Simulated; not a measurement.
# Charge state +1 of V_Be (site 2) in Be3N2 (P6_3/mmc)

How does the lattice of Be3N2 (P6_3/mmc) respond to V_Be (site 2) at charge +1, and which states lie at the filling edge? The model is a cell of 120 host atoms with 1 Be taken out.

Program: an electronic-structure code. Level of theory: plane-wave PAW DFT, PBEsol; relaxation and single points of a defect supercell at fixed charge in a uniform background. Results are calculated unless marked as measured.

In doubt: warnings of the run leave room for a lower electronic state, so energies may not be the lowest and differences between runs may mislead.

## (1) The starting structure

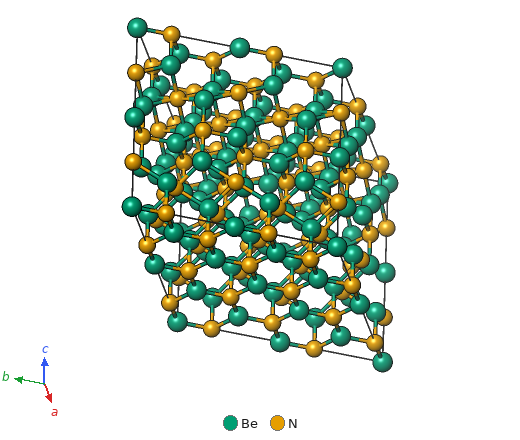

Start, viewed from a free direction; beryllium teal, nitrogen orange. Some periodic images of atoms are drawn too.

The cell holds 119 atoms: 71 Be and 48 N. Its edges and angles: a = 9.829 Å, b = 9.829 Å, c = 9.710 Å, α = 90.0°, β = 90.0°, γ = 120.0°. It derives from Be3N2 (space group P6_3/mmc). Nearest the centre at fractional (0.500, 0.500, 0.750): N117 at 1.64 Å, N118 at 1.64 Å, N30 at 1.64 Å, Be94 at 2.34 Å, Be97 at 2.34 Å, Be95 at 2.34 Å, Be98 at 2.34 Å, Be6 at 2.34 Å. The cell carries charge +1.

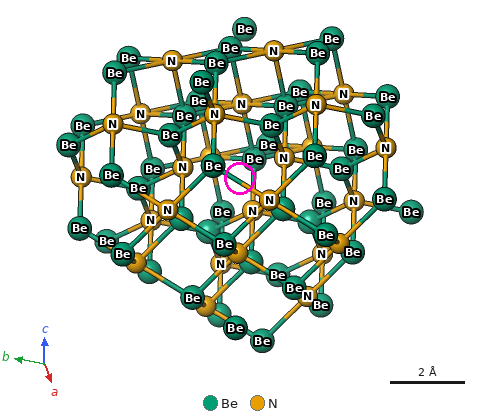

The atoms within 5 Å of the centre. A ring marks the centre wherever it is empty. Bonds to atoms that aren't drawn are left out.

The host's dielectric constants go in as inputs: (4.54, 4.54, 5.47) for the electrons alone, (11.71, 11.71, 32.82) with the ions, from a response run on this crystal (DFPT, PBEsol) at that run's own cell.

The cell's shortest repeat is 9.7 Å.

Spin is on, and the cell's moment is fixed at 1 μB.

## (2) Relaxing the atoms, PBEsol

Random displacements of about 0.05 Å break the site symmetry at the start, so that the relaxation can reach a distorted minimum if there is one. Forces are taken at one point at (¼, ¼, ¼). The cell holds 1 electron fewer than the neutral one, with a uniform background that keeps it neutral on the whole. The electron count is odd, so at least one spin is unpaired; this run locks the moment at 1 μB.

qp1_M1.relax/input.yaml

```yaml
crystal:
  lattice:
    - [8.51188336, 4.91433815, 0.0]
    - [-8.51188336, 4.91433815, 0.0]
    - [0.0, 0.0, 9.71005664]
  atoms:
    - { symbol: Be, position: [0.0, 0.33333333, 0.07824696] }
    - { symbol: Be, position: [0.16666667, 0.16666667, 0.07824696] }
    - { symbol: Be, position: [0.33333333, 0.0, 0.07824696] }
    - { symbol: Be, position: [0.0, 0.16666667, 0.57824696] }
    - { symbol: Be, position: [0.16666667, 0.0, 0.57824696] }
    - { symbol: Be, position: [0.33333333, 0.33333333, 0.57824696] }
    - { symbol: Be, position: [0.0, 0.16666667, 0.92175304] }
    - { symbol: Be, position: [0.16666667, 0.0, 0.92175304] }
    - { symbol: Be, position: [0.33333333, 0.33333333, 0.92175304] }
    - { symbol: Be, position: [0.0, 0.33333333, 0.42175304] }
    - { symbol: Be, position: [0.16666667, 0.16666667, 0.42175304] }
    - { symbol: Be, position: [0.33333333, 0.0, 0.42175304] }
    - { symbol: Be, position: [0.0, 0.0, 0.25] }
    - { symbol: Be, position: [0.16666667, 0.33333333, 0.25] }
    - { symbol: Be, position: [0.33333333, 0.16666667, 0.25] }
    - { symbol: Be, position: [0.0, 0.0, 0.75] }
    - { symbol: Be, position: [0.16666667, 0.33333333, 0.75] }
    - { symbol: Be, position: [0.33333333, 0.16666667, 0.75] }
    - { symbol: "N", position: [0.0, 0.0, 0.0] }
    - { symbol: "N", position: [0.16666667, 0.33333333, 0.0] }
    - { symbol: "N", position: [0.33333333, 0.16666667, 0.0] }
    - { symbol: "N", position: [0.0, 0.0, 0.5] }
    - { symbol: "N", position: [0.16666667, 0.33333333, 0.5] }
    - { symbol: "N", position: [0.33333333, 0.16666667, 0.5] }
    - { symbol: "N", position: [0.0, 0.33333333, 0.25] }
    - { symbol: "N", position: [0.16666667, 0.16666667, 0.25] }
    - { symbol: "N", position: [0.33333333, 0.0, 0.25] }
    - { symbol: "N", position: [0.0, 0.16666667, 0.75] }
    - { symbol: "N", position: [0.16666667, 0.0, 0.75] }
    - { symbol: "N", position: [0.33333333, 0.33333333, 0.75] }
    - { symbol: Be, position: [0.0, 0.83333333, 0.07824696] }
    - { symbol: Be, position: [0.16666667, 0.66666667, 0.07824696] }
    - { symbol: Be, position: [0.33333333, 0.5, 0.07824696] }
    - { symbol: Be, position: [0.0, 0.66666667, 0.57824696] }
    - { symbol: Be, position: [0.16666667, 0.5, 0.57824696] }
    - { symbol: Be, position: [0.33333333, 0.83333333, 0.57824696] }
    - { symbol: Be, position: [0.0, 0.66666667, 0.92175304] }
    - { symbol: Be, position: [0.16666667, 0.5, 0.92175304] }
    - { symbol: Be, position: [0.33333333, 0.83333333, 0.92175304] }
    - { symbol: Be, position: [0.0, 0.83333333, 0.42175304] }
    - { symbol: Be, position: [0.16666667, 0.66666667, 0.42175304] }
    - { symbol: Be, position: [0.33333333, 0.5, 0.42175304] }
    - { symbol: Be, position: [0.0, 0.5, 0.25] }
    - { symbol: Be, position: [0.16666667, 0.83333333, 0.25] }
    - { symbol: Be, position: [0.33333333, 0.66666667, 0.25] }
    - { symbol: Be, position: [0.0, 0.5, 0.75] }
    - { symbol: Be, position: [0.16666667, 0.83333333, 0.75] }
    - { symbol: Be, position: [0.33333333, 0.66666667, 0.75] }
    - { symbol: "N", position: [0.0, 0.5, 0.0] }
    - { symbol: "N", position: [0.16666667, 0.83333333, 0.0] }
    - { symbol: "N", position: [0.33333333, 0.66666667, 0.0] }
    - { symbol: "N", position: [0.0, 0.5, 0.5] }
    - { symbol: "N", position: [0.16666667, 0.83333333, 0.5] }
    - { symbol: "N", position: [0.33333333, 0.66666667, 0.5] }
    - { symbol: "N", position: [0.0, 0.83333333, 0.25] }
    - { symbol: "N", position: [0.16666667, 0.66666667, 0.25] }
    - { symbol: "N", position: [0.33333333, 0.5, 0.25] }
    - { symbol: "N", position: [0.0, 0.66666667, 0.75] }
    - { symbol: "N", position: [0.16666667, 0.5, 0.75] }
    - { symbol: "N", position: [0.33333333, 0.83333333, 0.75] }
    - { symbol: Be, position: [0.5, 0.33333333, 0.07824696] }
    - { symbol: Be, position: [0.66666667, 0.16666667, 0.07824696] }
    - { symbol: Be, position: [0.83333333, 0.0, 0.07824696] }
    - { symbol: Be, position: [0.5, 0.16666667, 0.57824696] }
    - { symbol: Be, position: [0.66666667, 0.0, 0.57824696] }
    - { symbol: Be, position: [0.83333333, 0.33333333, 0.57824696] }
    - { symbol: Be, position: [0.5, 0.16666667, 0.92175304] }
    - { symbol: Be, position: [0.66666667, 0.0, 0.92175304] }
    - { symbol: Be, position: [0.83333333, 0.33333333, 0.92175304] }
    - { symbol: Be, position: [0.5, 0.33333333, 0.42175304] }
    - { symbol: Be, position: [0.66666667, 0.16666667, 0.42175304] }
    - { symbol: Be, position: [0.83333333, 0.0, 0.42175304] }
    - { symbol: Be, position: [0.5, 0.0, 0.25] }
    - { symbol: Be, position: [0.66666667, 0.33333333, 0.25] }
    - { symbol: Be, position: [0.83333333, 0.16666667, 0.25] }
    - { symbol: Be, position: [0.5, 0.0, 0.75] }
    - { symbol: Be, position: [0.66666667, 0.33333333, 0.75] }
    - { symbol: Be, position: [0.83333333, 0.16666667, 0.75] }
    - { symbol: "N", position: [0.5, 0.0, 0.0] }
    - { symbol: "N", position: [0.66666667, 0.33333333, 0.0] }
    - { symbol: "N", position: [0.83333333, 0.16666667, 0.0] }
    - { symbol: "N", position: [0.5, 0.0, 0.5] }
    - { symbol: "N", position: [0.66666667, 0.33333333, 0.5] }
    - { symbol: "N", position: [0.83333333, 0.16666667, 0.5] }
    - { symbol: "N", position: [0.5, 0.33333333, 0.25] }
    - { symbol: "N", position: [0.66666667, 0.16666667, 0.25] }
    - { symbol: "N", position: [0.83333333, 0.0, 0.25] }
    - { symbol: "N", position: [0.5, 0.16666667, 0.75] }
    - { symbol: "N", position: [0.66666667, 0.0, 0.75] }
    - { symbol: "N", position: [0.83333333, 0.33333333, 0.75] }
    - { symbol: Be, position: [0.5, 0.83333333, 0.07824696] }
    - { symbol: Be, position: [0.66666667, 0.66666667, 0.07824696] }
    - { symbol: Be, position: [0.83333333, 0.5, 0.07824696] }
    - { symbol: Be, position: [0.5, 0.66666667, 0.57824696] }
    - { symbol: Be, position: [0.66666667, 0.5, 0.57824696] }
    - { symbol: Be, position: [0.83333333, 0.83333333, 0.57824696] }
    - { symbol: Be, position: [0.5, 0.66666667, 0.92175304] }
    - { symbol: Be, position: [0.66666667, 0.5, 0.92175304] }
    - { symbol: Be, position: [0.83333333, 0.83333333, 0.92175304] }
    - { symbol: Be, position: [0.5, 0.83333333, 0.42175304] }
    - { symbol: Be, position: [0.66666667, 0.66666667, 0.42175304] }
    - { symbol: Be, position: [0.83333333, 0.5, 0.42175304] }
    - { symbol: Be, position: [0.5, 0.5, 0.25] }
    - { symbol: Be, position: [0.66666667, 0.83333333, 0.25] }
    - { symbol: Be, position: [0.83333333, 0.66666667, 0.25] }
    - { symbol: Be, position: [0.66666667, 0.83333333, 0.75] }
    - { symbol: Be, position: [0.83333333, 0.66666667, 0.75] }
    - { symbol: "N", position: [0.5, 0.5, 0.0] }
    - { symbol: "N", position: [0.66666667, 0.83333333, 0.0] }
    - { symbol: "N", position: [0.83333333, 0.66666667, 0.0] }
    - { symbol: "N", position: [0.5, 0.5, 0.5] }
    - { symbol: "N", position: [0.66666667, 0.83333333, 0.5] }
    - { symbol: "N", position: [0.83333333, 0.66666667, 0.5] }
    - { symbol: "N", position: [0.5, 0.83333333, 0.25] }
    - { symbol: "N", position: [0.66666667, 0.66666667, 0.25] }
    - { symbol: "N", position: [0.83333333, 0.5, 0.25] }
    - { symbol: "N", position: [0.5, 0.66666667, 0.75] }
    - { symbol: "N", position: [0.66666667, 0.5, 0.75] }
    - { symbol: "N", position: [0.83333333, 0.83333333, 0.75] }
  host:
    repeats: [2, 2, 1]
    atoms:
      - { symbol: Be, position: [0.0, 0.66666667, 0.07824696] }
      - { symbol: Be, position: [0.33333333, 0.33333333, 0.07824696] }
      # ... 28 more atoms of the perfect host
total_charge: 1
basis:
  ecutwfc: 420
  xc_grid: 2
hamiltonian:
  xc: pbesol
kpoints:
  mp_grid: { grid: [1, 1, 1], shift: [0.25, 0.25, 0.25] }
magnetization:
  spin_polarized: true
  initial_magnetization: 1
  spin_locking: { lock_magnetization: hard }
scf:
  occupations: { method: fixed }
  max_iter: 60
output:
  forces: true
  charged_corrections:
    epsilon: [4.54, 4.54, 5.47]
    static_epsilon: [11.71, 11.71, 32.82]
    defect_position: [0.5, 0.5, 0.75]
relax:
  f_tol: 0.02
  max_steps: 80
  random_displacement: { amplitude: 0.05, seed: 334 }
checkpoint:
  write: "../qp1_M1.relax.run"
  compress: false
  write_wavefunctions: true
  write_every: 100000
```

Run with:

```sh
dft run input.yaml --threads 4 --pin off --max-ram 7536MiB --backend cpu --events-out ev --progress --plain --runs-dir out
```

Numbers of over 12 decimals in the logs are rounded to 6 here.

The program printed:

```text
[... repeated set-up lines and file paths are left out, and long positions are rounded to six places ...]
Engine: dft, aarch64-unknown-linux-gnu
Pseudopotentials: kind: paw
Pseudopotential: Be, paw, valence charge 2, recommended cutoff 420 eV (normal), Be.paw
Pseudopotential: N, paw, valence charge 5, recommended cutoff 420 eV (normal), N.paw
Functional definition: PBEsol
  exchange = pbesol_x
  correlation = pbesol_c
Crystal: 119 atoms, lattice volume = 812.349 Å³
Basis set: ecut = 420 eV, 15933 PW (Γ), exchange–correlation on 144×144×144 points (8 copies of the dense FFT grid, shifted against one another)
Bands: 310, of which v1, the nominal top of the filled ones, is band 191 counted from 1 (190 counted from 0)
Symmetry: 1 space group operations
k-points: 1
Non-local potential: Be, projectors of the file, l = 0: 2, l = 1: 2, l = 2: 1
Non-local potential: N, projectors of the file, l = 0: 2, l = 1: 2, l = 2: 1
PAW form: soft (Blöchl's): semilocal exchange-correlation on the pseudo side does not see the compensation charge
PAW frozen core: Be, regenerated for the run's functional, and the local potential with it (the file was generated under x = pbe(κ = 0.804, μ = 0.219515), c = pbe(β = 0.066725))
PAW frozen core: N, regenerated for the run's functional, and the local potential with it (the file was generated under x = pbe(κ = 0.804, μ = 0.219515), c = pbe(β = 0.066725))
PAW one-centre angular grid: Be, 110 points (default); XC on 64 Gauss nodes
PAW one-centre angular grid: N, 110 points (default); XC on 64 Gauss nodes
Initial density: superposition of atomic densities (chi_scale 0.1, normalization cell, long waves kept (reshape's long-wave potential 0.14 eV rms))
Starting moments: Σ|m| = 1 μB on 119 of 119 sites
Initial wavefunctions: pseudopotential atomic-orbital guess
Functional: x = pbesol(κ = 0.804, μ = 0.123457), c = pbesol(β = 0.046)
SCF iter   1: F=—  HF=-24756.777682 eV  |F-HF|=—  |Δ(HF+E_count)|=         —  Δρ=6.13e-2 (↑6.08e-2 ↓6.13e-2)  dr2=1.40e2  dr2_m=2.34e-1  M=1.000 μB ∫|m|=1.002 μB  β_m=0.30  ethr=3.10e-3  ⟨swp⟩=6.0  Hψ=2274  notcnv=0  defer=230
preconditioner: auto → Resta (q_TF=auto, 2.405 Å⁻¹)  ε∞=3.4  [insulator: Δε(μ)=0.274 eV  Ē_g=16.329 eV  n_scr=198 (ndim 8)  ℏωp=25.4 eV  f_vac=0.000  ε∞_Penn≈3.4]
spin=Collinear: Resta preconditioning applied to the charge; magnetization (m = ρ↑ − ρ↓) channel mixes plain (no charge-response kernel on spin).
SCF iter   2: F=—  HF=-24725.487782 eV  |F-HF|=—  |Δ(HF+E_count)|=    3.13e1  Δρ=3.43e-2 (↑3.43e-2 ↓3.24e-2)  dr2=4.31e1  dr2_m=9.19e-2  M=1.000 μB ∫|m|=1.021 μB  β_m=0.43  ethr=3.10e-3  ⟨swp⟩=3.0  Hψ=1017  notcnv=0  defer=233
SCF iter   3: F=—  HF=-24720.585498 eV  |F-HF|=—  |Δ(HF+E_count)|=    4.90e0  Δρ=2.72e-2 (↑2.62e-2 ↓2.72e-2)  dr2=2.94e1  dr2_m=8.89e-2  M=1.000 μB ∫|m|=1.043 μB  β_m=0.37  ethr=3.10e-3  ⟨swp⟩=3.5  Hψ=908  notcnv=0  defer=235
SCF iter   4: F=—  HF=-24716.251583 eV  |F-HF|=—  |Δ(HF+E_count)|=    4.33e0  Δρ=1.55e-2 (↑1.48e-2 ↓1.55e-2)  dr2=8.15e0  dr2_m=2.15e-2  M=1.000 μB ∫|m|=1.075 μB  β_m=0.68  ethr=3.10e-3  ⟨swp⟩=2.0  Hψ=822  notcnv=0  defer=234
SCF iter   5: F=—  HF=-24717.270939 eV  |F-HF|=—  |Δ(HF+E_count)|=    1.02e0  Δρ=2.07e-2 (↑1.46e-2 ↓2.07e-2)  dr2=1.59e1  dr2_m=1.30e-1  M=1.000 μB ∫|m|=1.106 μB  β_m=0.52  ethr=2.14e-3  ⟨swp⟩=3.0  Hψ=812  notcnv=0  defer=234
SCF iter   6: F=—  HF=-24715.549095 eV  |F-HF|=—  |Δ(HF+E_count)|=    1.72e0  Δρ=1.21e-2 (↑1.21e-2 ↓1.02e-2)  dr2=6.62e0  dr2_m=4.74e-2  M=1.000 μB ∫|m|=1.119 μB  β_m=0.64  ethr=2.14e-3  ⟨swp⟩=2.0  Hψ=643  notcnv=0  defer=235
SCF iter   7: F=—  HF=-24715.114403 eV  |F-HF|=—  |Δ(HF+E_count)|=   4.35e-1  Δρ=6.83e-3 (↑6.83e-3 ↓3.49e-3)  dr2=1.01e0  dr2_m=9.24e-2  M=1.000 μB ∫|m|=1.732 μB  β_m=0.48  ethr=1.74e-3  ⟨swp⟩=2.0  Hψ=521  notcnv=0  defer=232
[...]
Stability checked in part: among states of this total moment the steps that led to this state did not find it unstable. No probe was made; neither looks for a lower state of another moment (fixed_total_moment; see scf.lower_state_search)
Magnetization: 1.0000 μB (191.0000 up, 190.0000 down)
Absolute magnetization: 2.2467 μB (∫|ρ↑−ρ↓|, with the PAW one-centre terms)
Spin contamination: 0.5000 ħ² per cell (⟨S²⟩ above its minimum at these occupations)
Per-site moments (μB) at R_I (Å): [(8.50860862331848e-5, 0.685538), (6.97491324210697e-6, 0.687980), (0.000206809, 0.686122), [... 116 left out ...]
Free energy (F): -24718.110434 eV
Harris-Foulkes:  -24718.110434 eV  (|F-HF|=1.60e-8)
Internal energy: -24718.110434 eV  (E = F + TS)
E sigma→0 (E₀):  -24718.110434 eV
Fermi energy:    7.535686 (↑ 7.535686, ↓ 7.522983) eV
--- Per-component energies (eV) ---
  E_band       = 618.807848
  E_kinetic    = 7912.535049
  E_local      = -9764.968610  (includes V_loc(G=0)·N_el)
  E_nonlocal   = 2513.724888
  E_hartree    = 3092.631597
  E_xc         = -4299.472428
  E_vxc        = -5191.248032  (∫ρ·V_xc dr)
  E_paw        = -9960.289334  (= ΣΔE_a)
  E_vpaw       = -1036.502824  (= ΣTr[D̂ρ^β])
  E_aug_tail   = 0.004580  (compensation charges beyond the density's cutoff)
  E_ewald      = -14214.301644
  E_core_change = 2.025468  (= ΣΔE_core)
  E_smearing   = -0.000000  (= −TS)
  E_closure    = -0.000000  (closes the sum)
  E_deformation_potential = 18.516687  (in the stress; not in F)
  Σ components = -24718.110434   (vs F -24718.110434, Δ=0.00e0)
--- Forces (eV/Å), atoms counted from 1 ---
  atom   1  Be     0.00074166     0.00032835     0.00066079
  atom   2  Be    -0.00088208     0.00000508    -0.00206288
  [... 3 atoms left out ...]
  atom   6  Be    -0.00002362    -0.00114740    -0.00127747
  [... 2 atoms left out ...]
  atom   9  Be    -0.00115543    -0.00219239     0.00141033
  [... 20 atoms left out ...]
  atom  30  N      0.00380153     0.00053345    -0.00065448
  [... 63 atoms left out ...]
  atom  94  Be     0.00150035    -0.00108265    -0.00066829
  atom  95  Be     0.00101725     0.00099304    -0.00054023
  [... 1 atom left out ...]
  atom  97  Be     0.00259472     0.00023814     0.00036501
  atom  98  Be     0.00035278     0.00139719     0.00106953
  [... 12 atoms left out ...]
  atom 111  N     -0.00028157    -0.00043868    -0.00082585
  [... 5 atoms left out ...]
  atom 117  N     -0.00445912     0.00189068    -0.00176963
  atom 118  N      0.00108352    -0.00410897     0.00030342
  [... 1 atom left out ...]
  max |Σ_I F_I| component: 9.81e-5 eV/Å
--- Charged-cell corrections in eV (Makov–Payne, q = +1.000 e, ε = [11.710, 11.710, 32.820]) ---
  F (periodic)     = -24718.110434  (uncorrected; the corrections below are reported, never added to it)
  E_corr1          = +0.124288  (monopole, q²α_M/2ε̄L, of the cell on which ε is isotropic)
  F Makov-Payne    = -24717.986147  (F + E_corr1; no measured alignment; for a localised charge, not one spread in a band: unchecked)
  no potential alignment in this run, which stands beside a crystal: run the host's input off dft write-host-input, and read the two finished runs by dft place-levels (neither reads a slab, a wire or a sheet, whose cell leaves a vacuum)
--- Band table (eV) ---
  k-point 0 ↑: bands = ["-8.3062", "-8.0342", "-8.0078", "-7.9603", [... 302 left out ...] "19.3812", "19.3965", "19.4298", "19.4548"]
  k-point 0 ↓: bands = ["-8.2931", "-8.0304", "-7.9850", "-7.9508", [... 302 left out ...] "19.3858", "19.4025", "19.4402", "19.4695"]
--- Relaxed structure (11 steps of the walk, 10 accepted, 0 SCFs on fresh bases) ---
  F+E_penalty+E_count = -24718.11043444 eV   max|allowed force component| = 6.271e-3 eV/Å
  atoms:
    - { symbol: Be, position: [-0.005298, 0.331220, 0.079805] }
    - { symbol: Be, position: [0.169861, 0.165204, 0.078673] }
    [... 3 atoms left out ...]
    - { symbol: Be, position: [0.341271, 0.334355, 0.580363] }
    [... 2 atoms left out ...]
    - { symbol: Be, position: [0.334515, 0.341162, 0.921080] }
    [... 20 atoms left out ...]
    - { symbol: N, position: [0.323975, 0.324543, 0.750729] }
    [... 63 atoms left out ...]
    - { symbol: Be, position: [0.492741, 0.657432, 0.580445] }
    - { symbol: Be, position: [0.665236, 0.506569, 0.580802] }
    [... 1 atom left out ...]
    - { symbol: Be, position: [0.507197, 0.664819, 0.920731] }
    - { symbol: Be, position: [0.658785, 0.493293, 0.920344] }
    [... 12 atoms left out ...]
    - { symbol: N, position: [0.499901, 0.499464, 0.500723] }
    [... 5 atoms left out ...]
    - { symbol: N, position: [0.500196, 0.673683, 0.750512] }
    - { symbol: N, position: [0.675558, 0.500686, 0.750660] }
    [... 1 atom left out ...]
[key lines of the parts left out:]
SCF converged after 6 iterations
```

Elapsed: 8.7 min, on 4 threads of Arm Neoverse V1, shared host; peak memory 2.9 GiB.

(Part 1 of 2 ends here.)

[Logs are printed without paths, hosts, clocks, repeated set-up lines and the standing remarks that a program may print on its own settings, such as how far it seeks lower states.]

[Hosts, paths, dates, database ids (printed as entryN), source tags and the programs' standing remarks are cut or masked in the printed files.]

[A defect's name tells the site on which it was built; relaxed atoms can leave that site.]

[For some hosts the program warned that the k-mesh of the response run may be too coarse for force constants and the static dielectric constant; such warnings are not shown here.]
